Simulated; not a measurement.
# MgTe: conductivity and thermopower by direction

MgTe, hexagonal, space group P6₃mc (No. 186); a = 4.520 Å and c = 7.330 Å. The plot compares the c axis with directions perpendicular to it, at 300 K. Bands from Quantum ESPRESSO (LDA, 12 × 12 × 8 k-points) were interpolated to a fine mesh. The Boltzmann equation is solved for rigid bands with a constant relaxation time τ.

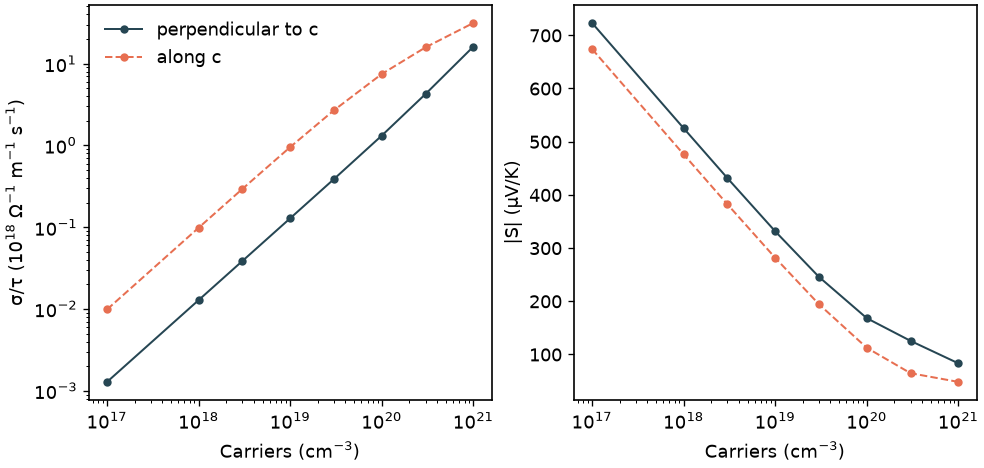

At 10²⁰ holes per cm³ σ/τ is 5.7 times as large along c as perpendicular to it, while |S| differs by 56 µV/K (168 perpendicular to c, 112 along it). The ratio is that of σ/τ; a relaxation time that depends on direction would change it. Spin–orbit coupling is left out; it would split the bands at the edges, which can change the curves for holes most.

Unless a measurement is named, the values are calculated.

Measured cost of this study's runs, whether or not they are used above (Quantum ESPRESSO's pw.x, LDA, MgTe, 4 atoms, cutoff 84 Ry), all on 4 MPI ranks of Arm Neoverse V2, shared host:

| run | k-mesh | dense mesh | runs | wall time |
| --- | --- | --- | --- | --- |
| SCF | 9×9×4 | – | 1 | 53 s |
| states at fixed density | 12×12×8 | 12×12×8 | 1 | 77 s |
| bands at fixed density | – | – | 3 | 16 s to 2.9 min each |

Each time is that of one step. Some steps read the files of earlier runs, which need not all be listed here.

[This study's Quantum ESPRESSO runs used version 7.5.]
